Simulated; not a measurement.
# V_O in ThGeO4 (I4_1/amd): charge-transition levels and formation energies, part 2 of 2

Aim: at which Fermi levels does V_O in ThGeO4 (I4_1/amd) change its charge? The model is a cell of 48 host atoms with 1 O taken out.

Place-levels on PBEsol runs: charge-transition levels and formation energies with image-charge correction and potential alignment at the atomic sites.

So far: Set-up; Charge states; Placing the levels, PBEsol.

**3. Placing the levels, PBEsol (continued)**

Levels between the charges placed, in eV above the valence top:

```csv
,gap (eV),(+2/+1),(+1/0),(0/−1)
PBEsol,3.90,1.90,1.12,3.95
```

Corrections by state:

```csv
charge,moment (μB),image terms and alignment (eV),band filling (eV),ε used,"over the lowest of its charge, as the program ranks them, band filling apart (eV)"
+2,0.0,0.168,-,"principal values (13.71, 14.55, 14.55)",0.000
+1,1.0,0.076,-,"principal values (13.71, 14.55, 14.55)",0.000
0,0.0,0.000,-,-,0.000
−1,1.0,0.238,-0.535,"principal values (13.71, 14.55, 14.55)",0.000
```

The charged structures listed were also run neutral, and place-levels reads from each pair, by the potential or the spins, how wide the charge is by which they differ; that can be the carrier of either run.

| charge | rms radius (Å) | spread where it is widest against the cell (Å) | wide from (Å) | reading |
| --- | --- | --- | --- | --- |
| +2 | 4.0 | 3.14 | 1.40 | wide |
| +1 | 1.6 | 0.96 | 1.40 | narrow |
| −1 | 4.2 | 2.45 | 1.40 | wide |

The neutral runs of these pairs need not share the spin of the lowest neutral state, and very wide values only mean spread over the cell.

From the program's caveats on the states, each cut to its opening words:

- charge +2: it parts from the run at its places by a charge that spreads by about 3.1 Å along one vector (1.4 Å or more is wide), by its potential at epsilon [3.93, 3.93, [...]
- charge +2: its alignment with the host at atomic sites is doubtful: the mean over the far sites moves by -0.1035 eV from their farther parts to their nearer, more than [...]
- charge +1 (1 μB): the far atoms show a dipole or second moment of the defect's charge, for which the correction takes or leaves out 1.245 eV: further moments aren't read, and [...]
- charge +1 (1 μB): its displacements don't fall off away from the defect: farther atoms stand 0.029 Å off the host's places
- charge −1 (1 μB): it parts from the run at its places by a charge that spreads by about 2.5 Å along one vector (1.4 Å or more is wide), by its potential at epsilon [3.93, 3.93, [...]
- charge −1 (1 μB): a band-filling correction moves a carrier to the host's band edge, which changes its energy by -0.535 eV
- charge −1 (1 μB): the host's ions (past the first shell or, of a walk that freed a part, those that it held) aren't shown at rest: they stand up to 0.149 Å off their sites, 1.13 [...]
- charge −1 (1 μB): the far atoms show a dipole or second moment of the defect's charge, for which the correction takes or leaves out 1.021 eV: further moments aren't read, and [...]
- charge −1 (1 μB): its moments are held at its close (magnetization.spin_locking), by a field of 0.190 eV a Bohr magneton, and its energy and levels are of the state that this [...]

Chemical potentials of the elements' reference phases, run alike. Formation energies (elemental references), with the Fermi level at the valence top and at the conduction bottom (gap 3.90 eV):

| charge | at valence top (eV) | at conduction bottom (eV) | correction included (eV) |
| --- | --- | --- | --- |
| +2 | 0.87 | 8.67 | 0.17 |
| +1 | 2.78 | 6.68 | 0.08 |
| 0 | 3.90 | 3.90 | 0.00 |
| −1 | 7.85 | 3.95 | -0.30 |

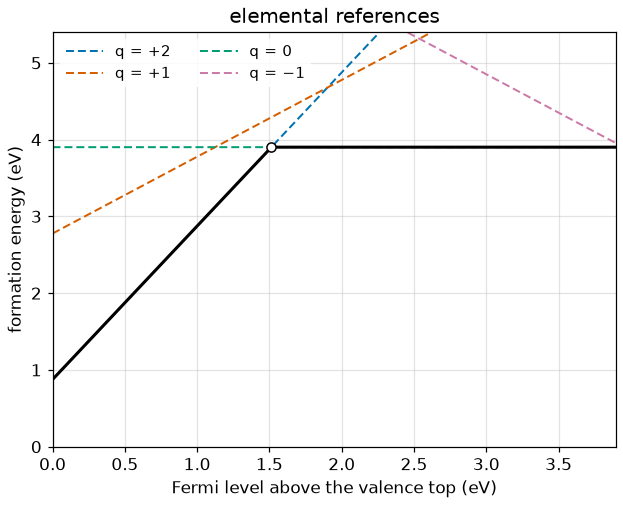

Formation energy against Fermi level; the thick line follows the lowest charge state and circles mark the transition levels.

**4. Effect of the sampling**

The relaxations' own energies give the levels at their sampling, for comparison.

Input file levels.relax_mesh.yaml:

```yaml
host:
  run: host.relax.run
  levels_from: { run: edges.relax.run }
states: [qm1_M1.relax.run, q0.relax.run, qp1_M1.relax.run, qp2.relax.run]
chemical_potentials:
  O:
    energy: -558.282649
    dataset: "<sha256 of the dataset>"
```

The run is started by

```console
dft place-levels levels.relax_mesh.yaml -- --threads 4 --pin off --max-ram 7536MiB
```

The program printed:

```text
[...]
formation energy of charge +2: +0.881 eV with the Fermi level at the valence edge
formation energy of charge +1: +2.731 eV with the Fermi level at the valence edge
formation energy of charge 0: +3.764 eV with the Fermi level at the valence edge
formation energy of charge -1: +7.740 eV with the Fermi level at the valence edge
  edges by pbesol of host.levels_from (edges.relax.run), its mesh sampled to repeats of 36.42 Å (the valence edge -0.002 eV and the conduction edge +0.000 eV from those of the host's own run), gap 3.899 eV; the host is sampled to repeats of 9.75 Å
[... the lines on each state left out ...]
```

Run time: 0.16 s. Hardware: 4 threads of Arm Neoverse V1, shared host.

Levels between neighbouring charges, in eV above the valence top:

```
                       gap (eV)  (+2/+1)  (+1/0)  (0/−1)
the zone centre alone      3.90     1.85    1.03    3.98
 a 2×2×2 shifted mesh      3.90     1.90    1.12    3.95
```

Going from the zone centre alone to a 2×2×2 shifted mesh moves the levels that carry no band-filling term by up to 0.09 eV and formation energies against the elements by up to 0.14 eV; band-filling terms, which differ between samplings, are in these energies.

**5. What a wrong or other choice does**

The levels are placed again with one choice changed, to see how much they rest on it.

levels.try0.yaml is levels.point.yaml with these lines changed:

```diff
-epsilon: [3.93, 3.93, 4.27]
-static_epsilon: [14.55, 14.55, 13.71]
+epsilon: 1.0001
+static_epsilon: 1.0001
```

The run is started by

```console
dft place-levels levels.try0.yaml -- --threads 4 --pin off --max-ram 7536MiB
```

The program printed:

```text
(+2/+1) 1.818 eV beneath the valence edge (-2.433 eV without the band-filling correction), in the valence band
(+1/0) 0.301 eV beneath the valence edge, in the valence band
[...]
formation energy of charge +2: +6.020 eV with the Fermi level at the valence edge
formation energy of charge +1: +4.202 eV with the Fermi level at the valence edge
formation energy of charge 0: +3.901 eV with the Fermi level at the valence edge
formation energy of charge -1: +7.850 eV with the Fermi level at the valence edge
vertical -1 to 0: no energy, since no alignment is typed
vertical +1 to 0: no energy, since no alignment is typed
vertical +2 to 0: no energy, since no alignment is typed
[...]
[... the lines on each state left out ...]
```

Wall time 0.45 s (4 threads of Arm Neoverse V1, shared host).

The change: no screening of the image charge.

Levels in eV above the valence top; the changed ones are not the defect's:

```csv
,gap (eV),(+2/+1),(+1/0),(0/−1)
changed,3.90,-1.82,-0.30,3.95
as set up,3.90,1.90,1.12,3.95
```

The largest shift is 3.72 eV, band-filling terms included.

**6. What came out**

```json
{
  "gap of the host": "3.90 eV (PBEsol)",
  "level (plus 2/plus 1)": "1.90 eV above the valence top, not a change between lowest states",
  "level (plus 1/0)": "1.12 eV above the valence top, not a change between lowest states",
  "level (0/minus 1)": "3.95 eV above the valence top, past the conduction bottom (4.48 eV above the valence top without the band-filling term)",
  "level (plus 2/0)": "1.51 eV above the valence top",
  "lowest of the charges placed, just above the valence top (0.02 eV)": "+2",
  "lowest of the charges placed, just below the conduction bottom (0.02 eV)": "0",
  "lowest formation energy at mid-gap of the charges run, elemental references": "3.90 eV"
}
```

**Reading.** Of the charges placed (−1, 0, +1 and +2), the lowest changes at 1.51 eV (+2/0) above the valence top, in a gap of 3.90 eV. (+2/0) passes over charge +1, which lies 0.39 eV above the two there; a lower structure or spin state of it, if missed, would change that. Charges above +2 were not placed, so these runs say nothing of levels that involve them. States placed: +2 at 0 μB; +1 at 1 μB; 0 at 0 μB; −1 at 1 μB. Other spin states or structures, where not listed, weren't placed. The program finds carriers beyond a band edge of the host and adds a band-filling term at charge −1 (-0.54 eV); steps to such a charge show no bound level, and a defect level inside a band would be read the same way. Going from the zone centre alone to a 2×2×2 shifted mesh moves the levels that carry no band-filling term by up to 0.09 eV and formation energies against the elements by up to 0.14 eV; band-filling terms, which differ between samplings, are in these energies. The program doubts the alignment of potentials for at least one state, a sign that the cell is small. Limits: PBEsol makes the gap too small and tends to spread out bound carriers; where a gas molecule sets a chemical potential or the host's formation energy, its binding is uncorrected; spin–orbit coupling, which can matter with heavy atoms, is left out; force components of up to 0.30 eV/Å remain in a run at the final settings.

[Logs are printed without paths, hosts, clocks, repeated set-up lines and the standing remarks that a program may print on its own settings, such as how far it seeks lower states.]

[Hosts, paths, dates, database ids (printed as entryN), source tags and the programs' standing remarks are cut or masked in the printed files.]

[Where a table of states has a column of steps, it counts the stored structures, which are thinned; the runs took as many ionic steps or more.]

[A defect's name tells the site on which it was built; relaxed atoms can leave that site.]

[For some hosts the program warned that the k-mesh of the response run may be too coarse for force constants and the static dielectric constant; such warnings are not shown here.]
